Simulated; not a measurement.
# CdS (P6_3mc): the host for defect calculations

Aim: the runs on the perfect crystal CdS (P6_3mc) that a defect calculation needs first.

Calculated with an electronic-structure code; plane-wave PAW DFT, r2SCAN; relaxation of the host's cell and atoms; PAW set soft_1, in the first sound run; inputs show where later runs differ.

## Step 1: Starting point

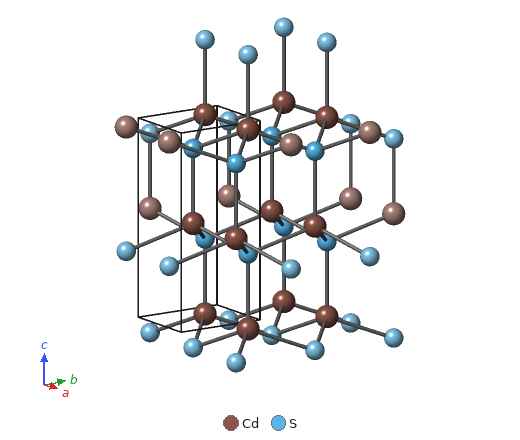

The starting structure, seen slightly off an axis (cadmium brown, sulfur blue). 2×2×1 cells are drawn. Some periodic images of atoms are drawn too.

## Step 2: Host cell relaxation

Cell and atoms are relaxed together, until forces and stress fall under their thresholds.

Contents of cell/input.yaml:

```yaml
crystal:
  lattice:
    - [4.1688381, 0.0, 0.0]
    - [-2.084419, 3.6103197, 0.0]
    - [0.0, 0.0, 6.7796174]
  atoms:
    - { symbol: Cd, position: [0.66666667, 0.33333333, 0.50022437] }
    - { symbol: Cd, position: [0.33333333, 0.66666667, 0.00022437] }
    - { symbol: S, position: [0.66666667, 0.33333333, 0.87677563] }
    - { symbol: S, position: [0.33333333, 0.66666667, 0.37677563] }
basis:
  ecutwfc: 500
  xc_grid: 2
hamiltonian:
  xc: r2scan
  pseudopotentials: { kind: paw, paw: { folder: soft_1 } }
kpoints:
  mp_grid: { grid: [8, 8, 4] }
scf:
  occupations: { method: fixed }
  max_iter: 100
relax:
  f_tol: 0.005
  max_steps: 60
  cell: {}
output:
  forces: true
  stress: true
checkpoint:
  write: "../cell.run"
  compress: false
  write_wavefunctions: false
  write_every: 100000
```

Started as:

```console
$ dft run input.yaml --threads 32 --pin off --max-ram 56524MiB --backend cuda --events-out ev --progress --plain --runs-dir out --max-vram 78GiB
```

Numbers of over 12 decimals in the logs are rounded to 6 here.

What it wrote:

```text
Engine: dft, aarch64-unknown-linux-gnu
[...]
Pseudopotential: Cd, paw, valence charge 20, recommended cutoff 500 eV (meta_gga), soft_1/Cd.paw
Pseudopotential: S, paw, valence charge 6, recommended cutoff 500 eV (meta_gga), soft_1/S.paw
Functional definition: r2SCAN
[...]
Crystal: 4 atoms, lattice volume = 102.039 Å³
Basis set: ecut = 500 eV, 2611 PW (Γ), exchange–correlation on 64×64×100 points (8 copies of the dense FFT grid, shifted against one another)
Bands: 32, of which v1, the nominal top of the filled ones, is band 26 counted from 1 (25 counted from 0)
[...]
Space group: P63mc (ITA 186), of the structure as read, at distance tolerance 4.7e-5 Å
k-points: 30 of 256 (time reversal used)
[...]
Functional: x = r2scan, c = r2scan; τ floored in thin density (d = 2e-4 eV/Å³)
[...]
SCF 3 converged in 5 iterations: F = -18351.350688 eV  dr2 = 3.43e-11
relax step   3: F+E_penalty+E_count = -18351.35068849 eV  Δ(F+E_penalty+E_count) = +1.658e-4 eV  max|allowed force component| = 3.065e-3 eV/Å  Δτ_max = 0.0000 Å  P = +0.026 GPa  Ω = 101.615 Å³  stress [...]
basis re-selected at this cell: Δ(F+E_penalty+E_count) = +1.658e-4 eV, ΔP = -0.000 GPa vs the last step (what re-selecting the basis moved, of the pressure what is left beyond the Pulay correction tha [...]
SCF converged after 5 iterations
Free energy (F): -18351.350688 eV
[...]
Fermi energy:    6.310357 eV
--- Per-component energies (eV) ---
[...]
--- Forces (eV/Å), atoms counted from 1 ---
[...]
--- Stress (GPa, compression-positive) ---
        0.022389       0.000000       0.000000
        0.000000       0.022389      -0.000000
        0.000000       0.000000       0.032051
  P = ⅓ Tr σ = 0.0256 GPa (0.256 kbar)
--- Band table (eV; the first three rows and the last of 30) ---
[...]
--- Relaxed structure (2 steps of the walk, 2 accepted, 1 SCFs on fresh bases) ---
[...]
```

Wall time 2.7 s (1 × NVIDIA GB200 with 32 threads of Arm Neoverse V2, shared host); peak memory 1.1 GiB; 6.8 s of CPU time.

The steps of the relaxation:

| step | energy less that of the first step (eV) | largest force component (eV/Å) | pressure (GPa) | volume (Å³) |
| --- | --- | --- | --- | --- |
| 1 | 0.0000 | 0.0064 | -0.22 | 102.04 |
| 2 | -0.0004 | 0.0031 | 0.03 | 101.62 |
| 3* | -0.0003 | 0.0031 | 0.03 | 101.62 |

Relaxation steps marked * repeat the geometry before them on a plane-wave basis chosen anew for their cell, so energy and pressure can jump there.

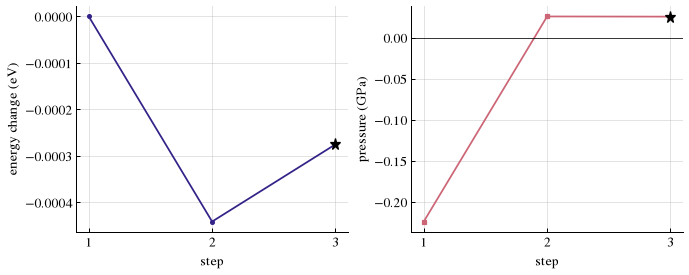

Energy and pressure along the relaxation. Stars mark steps on a basis chosen anew.

| conventional cell, symmetrised | before | after | change |
| --- | --- | --- | --- |
| a (Å) | 4.169 | 4.164 | -0.1 % |
| b (Å) | 4.169 | 4.164 | -0.1 % |
| c (Å) | 6.780 | 6.768 | -0.2 % |
| volume (Å³/atom) | 25.51 | 25.40 | -0.4 % |

Final coordinates:

```xyz
4
Lattice="4.1639 0.0000 0.0000 -2.0819 3.6060 0.0000 0.0000 0.0000 6.7675" Properties=species:S:1:pos:R:3 pbc="T T T"
Cd    2.0819    1.2020    3.3845
Cd    0.0000    2.4040    0.0007
S     2.0819    1.2020    5.9344
S     0.0000    2.4040    2.5506
```

This step gave:

- pressure: 0.02561 GPa

The cell shrank by 0.4 % in volume.

## Step 3: Dielectric tensors of the host

The response to a uniform electric field gives the electronic dielectric tensor.

This step: plane-wave PAW DFPT, PBEsol; dielectric tensors, Born charges and zone-centre modes of the host; PAW set soft_1.

Contents of eps/input.yaml:

```yaml
crystal:
  lattice:
    - [4.163892714, -2.88e-08, 0.0]
    - [-2.081946332, 3.6060368833, 0.0]
    - [0.0, 0.0, 6.7675079654]
  atoms:
    - { symbol: Cd, position: [0.6666666667, 0.3333333333, 0.5001052249] }
    - { symbol: Cd, position: [0.3333333333, 0.6666666667, 0.0001052249] }
    - { symbol: S, position: [0.6666666667, 0.3333333333, 0.8768947751] }
    - { symbol: S, position: [0.3333333333, 0.6666666667, 0.3768947751] }
basis:
  ecutwfc: 420
hamiltonian:
  xc: pbesol
  pseudopotentials: { kind: paw, paw: { folder: soft_1 }, xc_functional: pbe }
kpoints:
  mp_grid: { grid: [7, 7, 4] }
scf:
  occupations: { method: fixed }
  max_iter: 100
phonons:
  method: dfpt
  dielectric: true
  rigid_motions: translations
```

What it wrote:

```text
[...]
Crystal: 4 atoms, lattice volume = 101.615 Å³
Basis set: ecut = 420 eV, 1985 PW (Γ), exchange–correlation on 60×60×96 points (8 copies of the dense FFT grid, shifted against one another)
Bands: 32, of which v1, the nominal top of the filled ones, is band 26 counted from 1 (25 counted from 0)
[...]
k-points: 60 of 196 (irreducible under 2 space group operations, time reversal used)
[...]
SCF iter   1: F=—  HF=-18140.677790 eV  |F-HF|=—  |Δ(HF+E_count)|=         —  Δρ=2.53e-2  dr2=4.98e-1  ethr=3.10e-3  ⟨swp⟩=4.9  Hψ=6750  notcnv=0  defer=238
[...]
k-points: 90
[...]
SCF iter   3: F=—  HF=-18140.552348 eV  |F-HF|=—  |Δ(HF+E_count)|=   1.65e-6  Δρ=1.68e-5  dr2=1.75e-7  ethr=4.23e-9
SCF iter   4: F=-18140.552349 eV  HF=-18140.552349 eV  |F-HF|=3.61e-8  |Δ(HF+E_count)|=   4.79e-8  Δρ=4.27e-6  dr2=3.57e-8  ethr=3.36e-10
SCF 1 converged in 4 iterations: F = -18140.552349 eV  dr2 = 3.57e-8
[...]
WARN: field response: ε∞ stands inside a basis, on 10×10×6 points; the force constants stand on the 7×7×4 k-mesh, whose period is 8.95 times the interband length at k = (0.0000, 0.0000, 0.0000), direc [...]
SCF converged after 10 iterations
Free energy (F): -18140.570082 eV
[...]
Fermi energy:    6.468996 eV
[...]
--- Band table (eV; the first three rows and the last of 60) ---
[...]
--- Phonons (Γ-DFPT): 4 representative perturbations + reference (Σ response iterations 22) ---
  k mesh reduced under 2 symmetry operations, with k and −k counted as one. Each operation leaves every solved perturbation unchanged. A smaller set is not considered because the run solves the response to a homogeneous field
  ASR residual: 3.106e-5 → 0.000e0 eV/Å²; symmetrization residual: 1.298e-6 eV/Å²
  ASR residual per site (eV/Å²): 6.27e-6 6.27e-6 3.11e-5 3.11e-5
  Γ frequencies (cm⁻¹): 0.00 0.00 0.00 44.57 44.57 129.67 216.93 224.47 224.47 236.52 236.52 283.76
  ε∞ (high-frequency dielectric tensor):
        6.285733    -0.000000     0.000000
        0.000000     6.285733    -0.000000
        0.000000    -0.000000     6.378705
  ε⁰ (static dielectric tensor: ions relaxed, cell fixed):
        9.816362    -0.000000     0.000000
        0.000000     9.816362    -0.000000
        0.000000    -0.000000    10.488063
  ε⁰ − ε∞ (ionic part):
        3.530628    -0.000000     0.000000
       -0.000000     3.530628    -0.000000
        0.000000    -0.000000     4.109357
  softest optical mode at Γ: 44.57 cm⁻¹; the repairs (sum rule, projections) moved no ω² at Γ by more than (0.63 cm⁻¹)²
  Born effective charges Z* (e; rows j = field, columns β = displacement):
    site 0:
         2.14057   -0.00000    0.00000
        -0.00000    2.14057   -0.00000
         0.00000   -0.00000    2.23177
    site 1:
         2.14057   -0.00000    0.00000
        -0.00000    2.14057   -0.00000
         0.00000   -0.00000    2.23177
    site 2:
        -2.14057    0.00000   -0.00000
         0.00000   -2.14057    0.00000
        -0.00000    0.00000   -2.23177
    site 3:
        -2.14057    0.00000   -0.00000
         0.00000   -2.14057    0.00000
        -0.00000    0.00000   -2.23177
  Z* charge neutrality: 7.053e-3 e pre-enforcement
  solved inside a basis spanned on kpoints, on 10×10×6 k-points transformed towards the longest dipole: ε∞ is read to err by 2.5e-2, Z* by 2.4e-2 e (field_mesh: kpoints solves on kpoints); Z* is corrected for what the basis lacks
  optical modes at Γ without the LO–TO term, one row a degenerate level:
      ω (cm⁻¹)  modes    IR ((D/Å)²/amu)
         44.57      2             0.0000
        129.67      1             0.0000
        216.93      1             9.2129
        224.47      2            16.9507
        236.52      2             0.0000
        283.76      1             0.0000
  optical modes at Γ + LO–TO along q̂ = [1.0000, 0.0000, 0.0000]:
      ω (cm⁻¹)  modes    IR ((D/Å)²/amu)
         44.57      2             0.0000
        129.67      1             0.0000
        216.93      1             9.2129
        224.47      1             8.4753
        236.52      2             0.0000
        280.51      1             8.4753
        283.76      1             0.0000
  optical modes at Γ + LO–TO along q̂ = [0.0000, 1.0000, 0.0000]:
      ω (cm⁻¹)  modes    IR ((D/Å)²/amu)
         44.57      2             0.0000
        129.67      1             0.0000
        216.93      1             9.2129
        224.47      1             8.4753
        236.52      2             0.0000
        280.51      1             8.4753
        283.76      1             0.0000
  optical modes at Γ + LO–TO along q̂ = [0.0000, 0.0000, 1.0000]:
      ω (cm⁻¹)  modes    IR ((D/Å)²/amu)
         44.57      2             0.0000
        129.67      1             0.0000
        224.47      2            16.9507
        236.52      2             0.0000
        278.16      1             9.2129
        283.76      1             0.0000
[...]
```

It took 9.7 s on 1 × NVIDIA GB200 with 32 threads; peak memory 2.4 GiB; 84 s of CPU time.

Electronic dielectric tensor:

```
6.29 0.00 0.00
0.00 6.29 0.00
0.00 0.00 6.38
```

Static dielectric tensor:

```
 9.82  0.00  0.00
 0.00  9.82  0.00
 0.00  0.00 10.49
```

The principal values of the electronic dielectric tensor are 6.29, 6.29 and 6.38. The principal values of the static dielectric tensor are 9.82, 9.82 and 10.49.

## Step 4: Primitive cell on a dense mesh

A dense mesh gives the host's converged energy, against which the supercell's sampling is tested.

This step: plane-wave PAW DFT, r2SCAN; single point of the host's primitive cell on a dense mesh; PAW set soft_1.

Contents of dense/input.yaml:

```yaml
crystal:
  lattice:
    - [4.163892714, -2.88e-08, 0.0]
    - [-2.081946332, 3.6060368833, 0.0]
    - [0.0, 0.0, 6.7675079654]
  atoms:
    - { symbol: Cd, position: [0.6666666667, 0.3333333333, 0.5001052249] }
    - { symbol: Cd, position: [0.3333333333, 0.6666666667, 0.0001052249] }
    - { symbol: S, position: [0.6666666667, 0.3333333333, 0.8768947751] }
    - { symbol: S, position: [0.3333333333, 0.6666666667, 0.3768947751] }
basis:
  ecutwfc: 500
  xc_grid: 2
hamiltonian:
  xc: r2scan
  pseudopotentials: { kind: paw, paw: { folder: soft_1 } }
kpoints:
  mp_grid: { grid: [8, 8, 4] }
scf:
  occupations: { method: fermi_dirac, width: 0.01 }
  max_iter: 80
```

What it wrote:

```text
[...]
Crystal: 4 atoms, lattice volume = 101.615 Å³
Basis set: ecut = 500 eV, 2575 PW (Γ), exchange–correlation on 64×64×100 points (8 copies of the dense FFT grid, shifted against one another)
Bands: 30, of which v1, the nominal top of the filled ones, is band 26 counted from 1 (25 counted from 0)
[...]
k-points: 30 of 256 (time reversal used)
[...]
SCF iter   2: F=—  HF=-18351.301007 eV  |F-HF|=—  |Δ(HF+E_count)|=   2.54e-2  Δρ=1.59e-2  dr2=2.04e-1  dr2_τ=1.80e-2  ethr=1.50e-3  ⟨swp⟩=3.0  Hψ=1802  notcnv=0
[...]
SCF iter   7: F=—  HF=-18351.350688 eV  |F-HF|=—  |Δ(HF+E_count)|=   2.62e-6  Δρ=1.28e-5  dr2=1.67e-7  dr2_τ=2.93e-9  ethr=6.27e-9  ⟨swp⟩=2.0  Hψ=1438  notcnv=0
SCF iter   8: F=-18351.350688 eV  HF=-18351.350688 eV  |F-HF|=1.94e-9  |Δ(HF+E_count)|=   9.48e-8  Δρ=3.19e-6  dr2=9.50e-9  dr2_τ=3.13e-10  ethr=1.95e-10  ⟨swp⟩=3.0  Hψ=2150  notcnv=0
SCF 1 converged in 8 iterations: F = -18351.350688 eV  dr2 = 9.50e-9
[...]
SCF converged after 8 iterations
Free energy (F): -18351.350688 eV
[...]
Fermi energy:    7.127708 eV
[...]
```

The job ended after 1.3 s (1 × NVIDIA GB200 with 32 threads; peak memory 1.1 GiB; 2.7 s of CPU time).

## Step 5: Self-consistent run

This step: plane-wave PAW DFT, r2SCAN; single point of the defect-free supercell, a test of its k-points; PAW set soft_1.

System of this step: CdS (P6_3mc). The cell holds 72 atoms: 36 Cd and 36 S. Its edges and angles: a = 12.492 Å, b = 12.492 Å, c = 13.535 Å, α = 90.0°, β = 90.0°, γ = 120.0°.

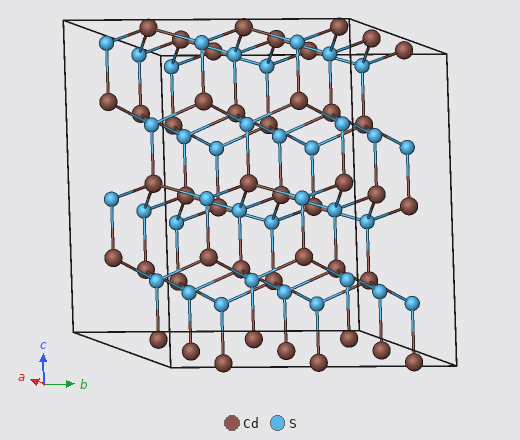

The cell of this step (cadmium brown, sulfur blue). Some periodic images of atoms are drawn too.

Contents of pristine.sampling/input.yaml:

```yaml
crystal:
  lattice:
    - [12.4916781419, -8.65e-08, 0.0]
    - [-6.245838996, 10.81811065, 0.0]
    - [0.0, 0.0, 13.5350159308]
  atoms:
    - { symbol: Cd, position: [0.2222222222, 0.1111111111, 0.2500526124] }
    - { symbol: Cd, position: [0.1111111111, 0.2222222222, 5.26124e-05] }
    - { symbol: S, position: [0.2222222222, 0.1111111111, 0.4384473876] }
    - { symbol: S, position: [0.1111111111, 0.2222222222, 0.1884473876] }
    - { symbol: Cd, position: [0.2222222222, 0.1111111111, 0.7500526124] }
    - { symbol: Cd, position: [0.1111111111, 0.2222222222, 0.5000526124] }
    - { symbol: S, position: [0.2222222222, 0.1111111111, 0.9384473876] }
    - { symbol: S, position: [0.1111111111, 0.2222222222, 0.6884473876] }
    - { symbol: Cd, position: [0.2222222222, 0.4444444444, 0.2500526124] }
    - { symbol: Cd, position: [0.1111111111, 0.5555555556, 5.26124e-05] }
    - { symbol: S, position: [0.2222222222, 0.4444444444, 0.4384473876] }
    - { symbol: S, position: [0.1111111111, 0.5555555556, 0.1884473876] }
    - { symbol: Cd, position: [0.2222222222, 0.4444444444, 0.7500526124] }
    - { symbol: Cd, position: [0.1111111111, 0.5555555556, 0.5000526124] }
    - { symbol: S, position: [0.2222222222, 0.4444444444, 0.9384473876] }
    - { symbol: S, position: [0.1111111111, 0.5555555556, 0.6884473876] }
    - { symbol: Cd, position: [0.2222222222, 0.7777777778, 0.2500526124] }
    - { symbol: Cd, position: [0.1111111111, 0.8888888889, 5.26124e-05] }
    - { symbol: S, position: [0.2222222222, 0.7777777778, 0.4384473876] }
    - { symbol: S, position: [0.1111111111, 0.8888888889, 0.1884473876] }
    - { symbol: Cd, position: [0.2222222222, 0.7777777778, 0.7500526124] }
    - { symbol: Cd, position: [0.1111111111, 0.8888888889, 0.5000526124] }
    - { symbol: S, position: [0.2222222222, 0.7777777778, 0.9384473876] }
    - { symbol: S, position: [0.1111111111, 0.8888888889, 0.6884473876] }
    - { symbol: Cd, position: [0.5555555556, 0.1111111111, 0.2500526124] }
    - { symbol: Cd, position: [0.4444444444, 0.2222222222, 5.26124e-05] }
    - { symbol: S, position: [0.5555555556, 0.1111111111, 0.4384473876] }
    - { symbol: S, position: [0.4444444444, 0.2222222222, 0.1884473876] }
    - { symbol: Cd, position: [0.5555555556, 0.1111111111, 0.7500526124] }
    - { symbol: Cd, position: [0.4444444444, 0.2222222222, 0.5000526124] }
    - { symbol: S, position: [0.5555555556, 0.1111111111, 0.9384473876] }
    - { symbol: S, position: [0.4444444444, 0.2222222222, 0.6884473876] }
    - { symbol: Cd, position: [0.5555555556, 0.4444444444, 0.2500526124] }
    - { symbol: Cd, position: [0.4444444444, 0.5555555556, 5.26124e-05] }
    - { symbol: S, position: [0.5555555556, 0.4444444444, 0.4384473876] }
    - { symbol: S, position: [0.4444444444, 0.5555555556, 0.1884473876] }
    - { symbol: Cd, position: [0.5555555556, 0.4444444444, 0.7500526124] }
    - { symbol: Cd, position: [0.4444444444, 0.5555555556, 0.5000526124] }
    - { symbol: S, position: [0.5555555556, 0.4444444444, 0.9384473876] }
    - { symbol: S, position: [0.4444444444, 0.5555555556, 0.6884473876] }
    - { symbol: Cd, position: [0.5555555556, 0.7777777778, 0.2500526124] }
    - { symbol: Cd, position: [0.4444444444, 0.8888888889, 5.26124e-05] }
    - { symbol: S, position: [0.5555555556, 0.7777777778, 0.4384473876] }
    - { symbol: S, position: [0.4444444444, 0.8888888889, 0.1884473876] }
    - { symbol: Cd, position: [0.5555555556, 0.7777777778, 0.7500526124] }
    - { symbol: Cd, position: [0.4444444444, 0.8888888889, 0.5000526124] }
    - { symbol: S, position: [0.5555555556, 0.7777777778, 0.9384473876] }
    - { symbol: S, position: [0.4444444444, 0.8888888889, 0.6884473876] }
    - { symbol: Cd, position: [0.8888888889, 0.1111111111, 0.2500526124] }
    - { symbol: Cd, position: [0.7777777778, 0.2222222222, 5.26124e-05] }
    - { symbol: S, position: [0.8888888889, 0.1111111111, 0.4384473876] }
    - { symbol: S, position: [0.7777777778, 0.2222222222, 0.1884473876] }
    - { symbol: Cd, position: [0.8888888889, 0.1111111111, 0.7500526124] }
    - { symbol: Cd, position: [0.7777777778, 0.2222222222, 0.5000526124] }
    - { symbol: S, position: [0.8888888889, 0.1111111111, 0.9384473876] }
    - { symbol: S, position: [0.7777777778, 0.2222222222, 0.6884473876] }
    - { symbol: Cd, position: [0.8888888889, 0.4444444444, 0.2500526124] }
    - { symbol: Cd, position: [0.7777777778, 0.5555555556, 5.26124e-05] }
    - { symbol: S, position: [0.8888888889, 0.4444444444, 0.4384473876] }
    - { symbol: S, position: [0.7777777778, 0.5555555556, 0.1884473876] }
    - { symbol: Cd, position: [0.8888888889, 0.4444444444, 0.7500526124] }
    - { symbol: Cd, position: [0.7777777778, 0.5555555556, 0.5000526124] }
    - { symbol: S, position: [0.8888888889, 0.4444444444, 0.9384473876] }
    - { symbol: S, position: [0.7777777778, 0.5555555556, 0.6884473876] }
    - { symbol: Cd, position: [0.8888888889, 0.7777777778, 0.2500526124] }
    - { symbol: Cd, position: [0.7777777778, 0.8888888889, 5.26124e-05] }
    - { symbol: S, position: [0.8888888889, 0.7777777778, 0.4384473876] }
    - { symbol: S, position: [0.7777777778, 0.8888888889, 0.1884473876] }
    - { symbol: Cd, position: [0.8888888889, 0.7777777778, 0.7500526124] }
    - { symbol: Cd, position: [0.7777777778, 0.8888888889, 0.5000526124] }
    - { symbol: S, position: [0.8888888889, 0.7777777778, 0.9384473876] }
    - { symbol: S, position: [0.7777777778, 0.8888888889, 0.6884473876] }
basis:
  ecutwfc: 500
  xc_grid: 2
hamiltonian:
  xc: r2scan
  pseudopotentials: { kind: paw, paw: { folder: soft_1 } }
kpoints:
  mp_grid: { grid: [1, 1, 1], shift: [0.25, 0.25, 0.25] }
scf:
  occupations: { method: fermi_dirac, width: 0.01 }
  max_iter: 80
```

What it wrote:

```text
[...]
Crystal: 72 atoms, lattice volume = 1829.073 Å³
Basis set: ecut = 500 eV, 46549 PW (Γ), exchange–correlation on 192×192×200 points (8 copies of the dense FFT grid, shifted against one another)
Bands: 540, of which v1, the nominal top of the filled ones, is band 468 counted from 1 (467 counted from 0)
[...]
k-points: 1
[...]
SCF iter   2: F=—  HF=-330324.219632 eV  |F-HF|=—  |Δ(HF+E_count)|=   3.92e-1  Δρ=1.58e-2  dr2=3.59e0  dr2_τ=3.21e-1  ethr=1.46e-3  ⟨swp⟩=4.0  Hψ=1120  notcnv=0
[...]
SCF iter   7: F=—  HF=-330325.102040 eV  |F-HF|=—  |Δ(HF+E_count)|=   1.39e-2  Δρ=9.76e-6  dr2=2.22e-6  dr2_τ=7.27e-8  ethr=5.23e-9  ⟨swp⟩=2.0  Hψ=796  notcnv=0  defer=68
SCF iter   8: F=-330325.102042 eV  HF=-330325.102042 eV  |F-HF|=2.91e-8  |Δ(HF+E_count)|=   1.57e-6  Δρ=2.30e-6  dr2=1.04e-7  dr2_τ=5.17e-9  ethr=1.07e-10  ⟨swp⟩=3.0  Hψ=1299  notcnv=0
SCF 1 converged in 8 iterations: F = -330325.102042 eV  dr2 = 1.04e-7
[...]
SCF converged after 8 iterations
Free energy (F): -330325.102042 eV
[...]
Fermi energy:    7.547525 eV
[...]
```

Wall time 1.6 s (1 × NVIDIA GB200 with 32 threads); peak memory 1.4 GiB.

Numbers from this step:

- energy over dense mesh: -0.01097 eV/atom

(Continued in part 2 of 2.)

[Logs are printed without paths, hosts, clocks, repeated set-up lines and the standing remarks that a program may print on its own settings, such as how far it seeks lower states.]

[Hosts, paths, dates, database ids (printed as entryN), source tags and the programs' standing remarks are cut or masked in the printed files.]

[Runs of the host that timed out are not shown.]

[For some hosts the program warned that the k-mesh of the response run may be too coarse for force constants and the static dielectric constant; such warnings are not always shown.]
